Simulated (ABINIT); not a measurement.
# Quasiparticle gap of CaSe (Fm-3m) in ABINIT, part 2 of 3

How does a plane-wave GW calculation on CaSe (Fm-3m) run from the first input to the gap?

ABINIT 10.8.3; LDA and many-body steps on it, plane waves. Known limits of the many-body steps: not at the basis limit; no spin-orbit coupling; coarse k mesh.

So far. Step 2 (Ground state): The gap is indirect, with the least direct gap 0.94 eV higher.

The database entry behind the starting cell differs from later determinations by our own check (0.1 to 0.3 % short, probably kX units), so it need not match the best structure at ambient conditions.

### 3. Bands along the symmetry lines

Level of this step: DFT, LDA, plane waves, norm-conserving pseudopotentials (ABINIT).

Levels along a band path, at the cheap level, show where the edges lie and whether the meshes to come will hold them.

Contents of run.abi:

```
acell 3*1.0 Angstrom
rprim 
  -0.000000000000 2.956000000000 2.956000000000
  2.956000000000 -0.000000000000 2.956000000000
  2.956000000000 2.956000000000 -0.000000000000
ntypat 2
znucl 20 34
natom 2
typat 1 2
xred 
  0.000000000000 0.000000000000 0.000000000000
  0.500000000000 0.500000000000 0.500000000000
pp_dirpath "pseudos"
pseudos "Ca.upf, Se.upf"
ecut 48
iscf -2
irdden 1
kptopt 0
nkpt 50
kpt 
  0.00000000 0.00000000 0.00000000
  0.06250000 0.00000000 0.06250000
  0.12500000 0.00000000 0.12500000
  0.18750000 0.00000000 0.18750000
  0.25000000 0.00000000 0.25000000
  0.31250000 0.00000000 0.31250000
  0.37500000 0.00000000 0.37500000
  0.43750000 0.00000000 0.43750000
  0.50000000 0.00000000 0.50000000
  0.51562500 0.03125000 0.51562500
  0.53125000 0.06250000 0.53125000
  0.54687500 0.09375000 0.54687500
  0.56250000 0.12500000 0.56250000
  0.57812500 0.15625000 0.57812500
  0.59375000 0.18750000 0.59375000
  0.60937500 0.21875000 0.60937500
  0.62500000 0.25000000 0.62500000
  0.37500000 0.37500000 0.75000000
  0.32812500 0.32812500 0.65625000
  0.28125000 0.28125000 0.56250000
  0.23437500 0.23437500 0.46875000
  0.18750000 0.18750000 0.37500000
  0.14062500 0.14062500 0.28125000
  0.09375000 0.09375000 0.18750000
  0.04687500 0.04687500 0.09375000
  0.00000000 0.00000000 0.00000000
  0.06250000 0.06250000 0.06250000
  0.12500000 0.12500000 0.12500000
  0.18750000 0.18750000 0.18750000
  0.25000000 0.25000000 0.25000000
  0.31250000 0.31250000 0.31250000
  0.37500000 0.37500000 0.37500000
  0.43750000 0.43750000 0.43750000
  0.50000000 0.50000000 0.50000000
  0.50000000 0.46875000 0.53125000
  0.50000000 0.43750000 0.56250000
  0.50000000 0.40625000 0.59375000
  0.50000000 0.37500000 0.62500000
  0.50000000 0.34375000 0.65625000
  0.50000000 0.31250000 0.68750000
  0.50000000 0.28125000 0.71875000
  0.50000000 0.25000000 0.75000000
  0.50000000 0.21875000 0.71875000
  0.50000000 0.18750000 0.68750000
  0.50000000 0.15625000 0.65625000
  0.50000000 0.12500000 0.62500000
  0.50000000 0.09375000 0.59375000
  0.50000000 0.06250000 0.56250000
  0.50000000 0.03125000 0.53125000
  0.50000000 -0.00000000 0.50000000
istwfk *1
nband 24
nbdbuf 2
tolwfr 1e-08
nstep 40
prtwf 0
prtvol 0
indata_prefix "in"
outdata_prefix "out"
tmpdata_prefix "tmp"
```

On the command line:

```sh
> OMP_NUM_THREADS=1 mpirun -n 4 abinit run.abi > log
```

Numbers of over 12 decimals in the logs are rounded to 6 here.

Log:

```text
.Version 10.8.3 of ABINIT. v10.8.2 released Aug 2026.

 Symmetries : space group Fm -3 m (#225); Bravais cF (face-center cubic)
[... echo of the input left out ...]
== DATASET  1 ==================================================================
-   mpi_nproc: 4, omp_nthreads: 1 (-1 if OMP is not activated)

--- !DatasetInfo
iteration_state: {dtset: 1, }
dimensions: {natom: 2, nkpt: 50, mband: 24, nsppol: 1, nspinor: 1, nspden: 1, mpw: 5593, }
cutoff_energies: {ecut:  48.0, pawecutdg:  -1.0, }
electrons: {nelect:   3.40000000E+01, charge:   0.00000000E+00, occopt:   1.00000000E+00, tsmear:   1.00000000E-02, }

 Real(R)+Recip(G) space primitive vectors, cartesian coordinates (Bohr,Bohr^-1):
 R(1)=  0.0000000  5.5860304  5.5860304  G(1)= -0.0895090  0.0895090  0.0895090
 R(2)=  5.5860304  0.0000000  5.5860304  G(2)=  0.0895090 -0.0895090  0.0895090
 R(3)=  5.5860304  5.5860304  0.0000000  G(3)=  0.0895090  0.0895090 -0.0895090
 Unit cell volume ucvol=  3.4861004E+02 bohr^3
 Angles (23,13,12)=  6.00000000E+01  6.00000000E+01  6.00000000E+01 degrees

 getcut: wavevector=  0.0000  0.0000  0.0000  ngfft=  50  50  50
         ecut(hartree)=     48.000   => boxcut(ratio)=   2.03020

--- Pseudopotential description ------------------------------------------------
- Ca Generated using ONCVPSP code by D. R. Hamann
- 20.00000  10.00000  180309                  znucl, zion, pspdat
12 -1012 2 -1 1724                            pspcod,pspxc,lmax,lloc,mmax
     nproj     2     2     2
  pspatm : epsatm=   12.51424511
         --- l  ekb(1:nproj) -->
             0   10.026170    0.975458
             1    2.942990    0.445396
             2   -3.490458   -1.115963
 pspatm: atomic psp has been read  and splines computed

- Se Generated using ONCVPSP code by D. R. Hamann
- 34.00000  24.00000  180309                  znucl, zion, pspdat
12 -1012 2 -1 1198                            pspcod,pspxc,lmax,lloc,mmax
     nproj     2     2     2
  pspatm : epsatm=   25.89836092
         --- l  ekb(1:nproj) -->
[...]
pspatm: atomic psp has been read  and splines computed

--------------------------------------------------------------------------------

================================================================================
 prteigrs : about to open file out_EIG
 Non-SCF case, kpt    1 (  0.00000  0.00000  0.00000), residuals and eigenvalues=
  5.58E-09  2.65E-09  6.03E-09  7.66E-09  1.60E-09  3.86E-09  2.00E-09  2.61E-09
  6.62E-09  5.74E-09  2.27E-09  5.12E-09  4.86E-09  9.18E-09  5.22E-09  4.79E-09
  2.29E-09  3.20E-09  2.66E-09  4.83E-09  8.72E-09  6.32E-09  1.08E-08  1.74E-08
 -7.3797E+00 -5.1762E+00 -5.1762E+00 -5.1762E+00 -1.5276E+00 -1.5276E+00
 -1.5273E+00 -1.5273E+00 -1.5273E+00 -1.2819E+00 -5.9207E-01 -5.9207E-01
 -5.9207E-01 -2.7118E-01  1.6526E-01  1.6526E-01  1.6526E-01  2.7894E-01
[...]
Non-SCF case, kpt    2 (  0.06250  0.00000  0.06250), residuals and eigenvalues=
[...]
Non-SCF case, kpt    3 (  0.12500  0.00000  0.12500), residuals and eigenvalues=
[...]
Non-SCF case, kpt   49 (  0.50000  0.03125  0.53125), residuals and eigenvalues=
[...]
Non-SCF case, kpt   50 (  0.50000 -0.00000  0.50000), residuals and eigenvalues=
[...]
-5.9336E-01 -2.5007E-01  7.1702E-02  1.3061E-01  1.3061E-01  2.3412E-01
  3.4337E-01  3.4653E-01  3.8170E-01  3.8170E-01  3.8194E-01  5.3139E-01

--- !ResultsGS
iteration_state: {dtset: 1, }
comment   : Summary of ground state results
lattice_vectors:
- [ -0.0000000,   5.5860304,   5.5860304, ]
- [  5.5860304,  -0.0000000,   5.5860304, ]
- [  5.5860304,   5.5860304,  -0.0000000, ]
lattice_lengths: [   7.89984,    7.89984,    7.89984, ]
lattice_angles: [ 60.000,  60.000,  60.000, ] # degrees, (23, 13, 12)
lattice_volume:   3.4861004E+02
convergence: {deltae:  0.000E+00, res2:  0.000E+00, residm:  9.998E-09, diffor:  0.000E+00, }
etotal    :  -3.80307069E+02
entropy   :   0.00000000E+00
fermie    :   1.65263419E-01
cartesian_stress_tensor: null
pressure_GPa: null
xred      :
- [  0.0000E+00,   0.0000E+00,   0.0000E+00, Ca]
- [  5.0000E-01,   5.0000E-01,   5.0000E-01, Se]
cartesian_forces: null
force_length_stats: {min: null, max: null, mean: null, }

 Integrated electronic density in atomic spheres:
 ------------------------------------------------
 Atom  Sphere_radius  Integrated_density
[...]
================================================================================

 ----iterations are completed or convergence reached----

 Mean square residual over all n,k,spin=   49.920E-10; max=  99.982E-10
 reduced coordinates (array xred) for    2 atoms
       0.000000000000      0.000000000000      0.000000000000
       0.500000000000      0.500000000000      0.500000000000

 cartesian coordinates (angstrom) at end:
    1      0.000000     0.000000     0.000000
    2      2.956000     2.956000     2.956000
 length scales=  1.889726125908  1.889726125908  1.889726125908 bohr
              =  1.000000000000  1.000000000000  1.000000000000 angstroms
 prteigrs : about to open file out_EIG
 Eigenvalues (hartree) for nkpt=  50  k points:
 kpt#   1, nband= 24, wtk=  1.00000, kpt=  0.0000  0.0000  0.0000 (reduced coord)
[...]
kpt#   2, nband= 24, wtk=  1.00000, kpt=  0.0625  0.0000  0.0625 (reduced coord)
[...]
kpt#   3, nband= 24, wtk=  1.00000, kpt=  0.1250  0.0000  0.1250 (reduced coord)
[...]
kpt#  49, nband= 24, wtk=  1.00000, kpt=  0.5000  0.0313  0.5313 (reduced coord)
[...]
kpt#  50, nband= 24, wtk=  1.00000, kpt=  0.5000  0.0000  0.5000 (reduced coord)
[...]
-1.52732   -1.28155   -0.59529   -0.59336   -0.59336   -0.25007    0.07170    0.13061
   0.13061    0.23412    0.34337    0.34653    0.38170    0.38170    0.38194    0.53139

== END DATASET(S) ==============================================================
================================================================================

 -outvars: echo values of variables after computation  --------
            nband          24
             nkpt          50
          spgroup         225
 [... the other variables as echoed above ...]

 Calculation completed.
```

Run time: 30 s. Hardware: 4 MPI ranks of Arm Neoverse V2, shared host; peak memory 0.37 GiB; 2 min of CPU time.

This step gave:

```yaml
gap: 1.874 eV
k_of_the_valence_top: 0, 0, 0
k_of_the_conduction_bottom: 0.5, 0, 0.5
least_direct_gap: 2.817 eV
```

The gap is 1.874 eV, as in the run before at this level.

The electronic bands at the labelled points (eV, zero at the top of the highest filled band):

```
    point  band 14  band 15  band 16  band 17  band 18  band 19  band 20  band 21
        Γ   -11.88     0.00     0.00     0.00     3.09     3.55     3.55     3.55
        X   -11.30    -2.55    -0.94    -0.94     1.87     4.85     4.93     5.89
        U   -11.22    -2.28    -2.09    -1.13     3.13     5.54     5.56     5.58
jump to K   -11.22    -2.28    -2.09    -1.13     3.13     5.54     5.56     5.58
        Γ   -11.88     0.00     0.00     0.00     3.09     3.55     3.55     3.55
        L   -11.18    -3.34    -1.22    -1.22     4.38     5.32     5.35     5.35
        W   -11.21    -2.01    -2.01    -1.71     4.26     4.26     5.10     5.61
        X   -11.30    -2.55    -0.94    -0.94     1.87     4.85     4.93     5.89
```

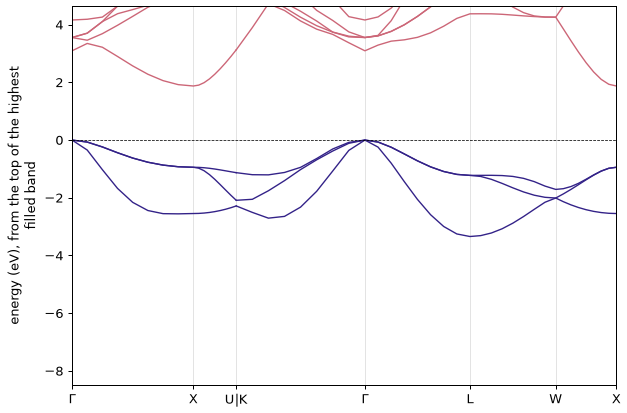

Electronic bands along the path; lines of filled and empty bands in two colours.

### 4. Empty states on the mesh, 4×4×4 mesh, 60 bands

The sums over transitions need many empty states on a uniform mesh; this step solves for them.

Contents of run.abi:

```
acell 3*1.0 Angstrom
rprim 
  -0.000000000000 2.956000000000 2.956000000000
  2.956000000000 -0.000000000000 2.956000000000
  2.956000000000 2.956000000000 -0.000000000000
ntypat 2
znucl 20 34
natom 2
typat 1 2
xred 
  0.000000000000 0.000000000000 0.000000000000
  0.500000000000 0.500000000000 0.500000000000
pp_dirpath "pseudos"
pseudos "Ca.upf, Se.upf"
ecut 48
ngkpt 4 4 4
nshiftk 1
shiftk 0 0 0
kptopt 1
chksymbreak 0
iscf -2
irdden 1
istwfk *1
nband 60
nbdbuf 4
tolwfr 1e-09
nstep 60
prtvol 0
indata_prefix "in"
outdata_prefix "out"
tmpdata_prefix "tmp"
```

Log:

```text
.Version 10.8.3 of ABINIT. v10.8.2 released Aug 2026.

 Symmetries : space group Fm -3 m (#225); Bravais cF (face-center cubic)
[... echo of the input left out ...]
== DATASET  1 ==================================================================
-   mpi_nproc: 4, omp_nthreads: 1 (-1 if OMP is not activated)

--- !DatasetInfo
iteration_state: {dtset: 1, }
dimensions: {natom: 2, nkpt: 8, mband: 60, nsppol: 1, nspinor: 1, nspden: 1, mpw: 5577, }
cutoff_energies: {ecut:  48.0, pawecutdg:  -1.0, }
electrons: {nelect:   3.40000000E+01, charge:   0.00000000E+00, occopt:   1.00000000E+00, tsmear:   1.00000000E-02, }

 Real(R)+Recip(G) space primitive vectors, cartesian coordinates (Bohr,Bohr^-1):
 R(1)=  0.0000000  5.5860304  5.5860304  G(1)= -0.0895090  0.0895090  0.0895090
 R(2)=  5.5860304  0.0000000  5.5860304  G(2)=  0.0895090 -0.0895090  0.0895090
 R(3)=  5.5860304  5.5860304  0.0000000  G(3)=  0.0895090  0.0895090 -0.0895090
 Unit cell volume ucvol=  3.4861004E+02 bohr^3
 Angles (23,13,12)=  6.00000000E+01  6.00000000E+01  6.00000000E+01 degrees

 getcut: wavevector=  0.0000  0.0000  0.0000  ngfft=  50  50  50
         ecut(hartree)=     48.000   => boxcut(ratio)=   2.03020

--- Pseudopotential description ------------------------------------------------
- Ca Generated using ONCVPSP code by D. R. Hamann
- 20.00000  10.00000  180309                  znucl, zion, pspdat
12 -1012 2 -1 1724                            pspcod,pspxc,lmax,lloc,mmax
     nproj     2     2     2
  pspatm : epsatm=   12.51424511
         --- l  ekb(1:nproj) -->
             0   10.026170    0.975458
             1    2.942990    0.445396
             2   -3.490458   -1.115963
 pspatm: atomic psp has been read  and splines computed

- Se Generated using ONCVPSP code by D. R. Hamann
- 34.00000  24.00000  180309                  znucl, zion, pspdat
12 -1012 2 -1 1198                            pspcod,pspxc,lmax,lloc,mmax
     nproj     2     2     2
  pspatm : epsatm=   25.89836092
         --- l  ekb(1:nproj) -->
[...]
pspatm: atomic psp has been read  and splines computed

--------------------------------------------------------------------------------

================================================================================
 prteigrs : about to open file out_EIG
 Non-SCF case, kpt    1 (  0.00000  0.00000  0.00000), residuals and eigenvalues=
  2.83E-10  8.18E-10  6.88E-10  1.54E-10  1.90E-10  2.72E-10  1.71E-10  3.15E-10
  3.76E-10  1.93E-10  1.56E-10  2.08E-10  6.77E-10  9.16E-10  2.93E-10  7.05E-10
  9.67E-10  2.85E-10  1.99E-10  2.19E-10  6.71E-10  1.82E-10  7.36E-10  1.84E-10
[...]
7.35E-10  5.21E-10  6.54E-10  5.20E-06
 -7.3797E+00 -5.1762E+00 -5.1762E+00 -5.1762E+00 -1.5276E+00 -1.5276E+00
 -1.5273E+00 -1.5273E+00 -1.5273E+00 -1.2819E+00 -5.9207E-01 -5.9207E-01
 -5.9207E-01 -2.7118E-01  1.6526E-01  1.6526E-01  1.6526E-01  2.7894E-01
[...]
1.5387E+00  1.5387E+00  1.5387E+00  1.6121E+00  1.6239E+00  1.6259E+00
  1.6259E+00  1.6259E+00  1.6279E+00  1.6279E+00  1.6279E+00  1.6686E+00
 prteigrs : prtvol=0 or 1, do not print more k-points.

--- !ResultsGS
iteration_state: {dtset: 1, }
comment   : Summary of ground state results
lattice_vectors:
- [ -0.0000000,   5.5860304,   5.5860304, ]
- [  5.5860304,  -0.0000000,   5.5860304, ]
- [  5.5860304,   5.5860304,  -0.0000000, ]
lattice_lengths: [   7.89984,    7.89984,    7.89984, ]
lattice_angles: [ 60.000,  60.000,  60.000, ] # degrees, (23, 13, 12)
lattice_volume:   3.4861004E+02
convergence: {deltae:  0.000E+00, res2:  0.000E+00, residm:  9.984E-10, diffor:  0.000E+00, }
etotal    :  -3.80307069E+02
entropy   :   0.00000000E+00
fermie    :   1.65263419E-01
cartesian_stress_tensor: null
pressure_GPa: null
xred      :
- [  0.0000E+00,   0.0000E+00,   0.0000E+00, Ca]
- [  5.0000E-01,   5.0000E-01,   5.0000E-01, Se]
cartesian_forces: null
force_length_stats: {min: null, max: null, mean: null, }

 Integrated electronic density in atomic spheres:
 ------------------------------------------------
 Atom  Sphere_radius  Integrated_density
[...]
================================================================================

 ----iterations are completed or convergence reached----

 Mean square residual over all n,k,spin=   44.593E-11; max=  99.841E-11
 reduced coordinates (array xred) for    2 atoms
       0.000000000000      0.000000000000      0.000000000000
       0.500000000000      0.500000000000      0.500000000000

 cartesian coordinates (angstrom) at end:
    1      0.000000     0.000000     0.000000
    2      2.956000     2.956000     2.956000
 length scales=  1.889726125908  1.889726125908  1.889726125908 bohr
              =  1.000000000000  1.000000000000  1.000000000000 angstroms
 prteigrs : about to open file out_EIG
 Eigenvalues (hartree) for nkpt=   8  k points:
 kpt#   1, nband= 60, wtk=  0.01563, kpt=  0.0000  0.0000  0.0000 (reduced coord)
[...]
1.15772    1.18534    1.18534    1.18534    1.44183    1.48853    1.48853    1.48853
   1.53873    1.53873    1.53873    1.61214    1.62388    1.62593    1.62593    1.62593
   1.62792    1.62792    1.62792    1.66862
 prteigrs : prtvol=0 or 1, do not print more k-points.

== END DATASET(S) ==============================================================
================================================================================

 -outvars: echo values of variables after computation  --------
            nband          60
             nkpt           8
          spgroup         225
 [... the other variables as echoed above ...]

 Calculation completed.
```

It took 17 s on 4 MPI ranks; peak memory 0.32 GiB; 69 s of CPU time.

Numbers from this step:

```yaml
gap: 1.874 eV
k_of_the_valence_top: 0, 0, 0
k_of_the_conduction_bottom: 0.5, 0.5, 0
least_direct_gap: 2.817 eV
k_points_computed: 8
lowest_point_of_the_top_converged_band_above_the_valence_top: 38.52 eV
```

On this mesh the gap is 1.874 eV.

### 5. Screening, 4×4×4 mesh, 56 bands, screening to 108.8 eV

The RPA dielectric matrix is built and inverted for each q.

This step: RPA screening on LDA, plane waves, norm-conserving pseudopotentials.

Edit run.abi of step 4 so:

```diff
@@ -20,10 +20,11 @@
 chksymbreak 0
-iscf -2
-irdden 1
 istwfk *1
-nband 60
-nbdbuf 4
-tolwfr 1e-09
-nstep 60
-prtvol 0
+occopt 1
+irdwfk 1
+optdriver 3
+nband 56
+ecuteps 4
+inclvkb 2
+awtr 1
+symchi 1
 indata_prefix "in"
```

Log:

```text
.Version 10.8.3 of ABINIT. v10.8.2 released Aug 2026.

 Symmetries : space group Fm -3 m (#225); Bravais cF (face-center cubic)
[... echo of the input left out ...]
== DATASET  1 ==================================================================
-   mpi_nproc: 4, omp_nthreads: 1 (-1 if OMP is not activated)

--- !DatasetInfo
iteration_state: {dtset: 1, }
dimensions: {natom: 2, nkpt: 8, mband: 56, nsppol: 1, nspinor: 1, nspden: 1, mpw: 5577, }
cutoff_energies: {ecut:  48.0, pawecutdg:  -1.0, }
electrons: {nelect:   3.40000000E+01, charge:   0.00000000E+00, occopt:   1.00000000E+00, tsmear:   1.00000000E-02, }

 SCREENING: Calculation of the susceptibility and dielectric matrices

 Based on a program developped by R.W. Godby, V. Olevano, G. Onida, and L. Reining.
 Incorporated in ABINIT by V. Olevano, G.-M. Rignanese, and M. Torrent.
.Using double precision arithmetic ; gwpc =  8

[... cell and pseudopotentials left out ...]
--------------------------------------------------------------------------------

 ==== K-mesh for the wavefunctions ====
 Number of points in the irreducible wedge :     8
[... list of points left out ...]
 Together with 48 symmetry operations and time-reversal symmetry
 yields    64 points in the full Brillouin Zone.

 ==== Q-mesh for the screening function ====
 Number of points in the irreducible wedge :     8
[... list of points left out ...]
 Together with 48 symmetry operations and time-reversal symmetry
 yields    64 points in the full Brillouin Zone.

 setmesh: FFT mesh size selected  =    32x   32x   32
          total number of points  =        32768

 vcoul_init : cutoff-mode = AUXILIARY_FUNCTION
 q-points for optical limit:   1
     1)      0.000010    0.000020    0.000030

- screening: taking advantage of time-reversal symmetry
- Maximum band index for partially occupied states nbvw = 17
- Remaining bands to be divided among processors   nbcw = 39
- Number of bands treated by each node ~9

 Number of electrons calculated from density =   34.0000; Expected =   34.0000
 average of density, n =  0.097530
 r_s =    1.3477
 omega_plasma =   30.1249 [eV]

 calculating chi0 at frequencies [eV] :
  1    0.000000E+00    0.000000E+00
  2    0.000000E+00    3.012487E+01

--------------------------------------------------------------------------------
  q-point number  1        q = ( 0.000000, 0.000000, 0.000000) [r.l.u.]
--------------------------------------------------------------------------------
[... chi0 elements left out ...]
 For q-point:  0.000010 0.000020 0.000030
  dielectric constant =   6.2679
  dielectric constant without local fields =   7.2909

  Average fulfillment of the sum rule on Im[epsilon] for q-point    1 :     31.00  [%]
[... wings left out ...]
  q-point number  2        q = ( 0.250000, 0.000000, 0.000000) [r.l.u.]
--------------------------------------------------------------------------------
[... chi0 elements left out ...]
  Average fulfillment of the sum rule on Im[epsilon] for q-point    2 :     38.92  [%]

 [... 6 further q-points ...]
```

Run time: 14 s. Hardware: 4 MPI ranks; peak memory 0.9 GiB.

This step gave:

| Item | Value |
| --- | --- |
| ε∞ with local fields, on this mesh, along the program's q direction | 6.268 |
| the same without local fields | 7.291 |
| plasma frequency | 30.12 eV |
| plane waves in the screening matrix | 137 |

Local fields lower ε∞ by 14 %. On a Γ-centred mesh this coarse the value itself is usually too large, while a short band sum pulls it down.

(Continued in part 3 of 3.)

[Paths, hosts, dates, memory and timing lines, banners, echoed tables and standing remarks are left out of the program output.]

[Logs are printed without paths, hosts, clocks, repeated set-up lines and the standing remarks that a program may print on its own settings, such as how far it seeks lower states.]

[Runs of the session that timed out or met a known fault of the program may be left out.]

[Hosts, paths, dates, database ids (printed as entryN), source tags and the programs' standing remarks are cut or masked in the printed files.]

[G0W0 gaps are taken among the corrected bands and points alone; a level outside them can change the order at an edge.]

[Where the unnamed code stands beside ABINIT at settings called matched, ABINIT's density can come from a denser mesh and the files from another edition; pairs whose starting gaps differed by over 0.03 eV were left out, so agreement reads better than it is.]
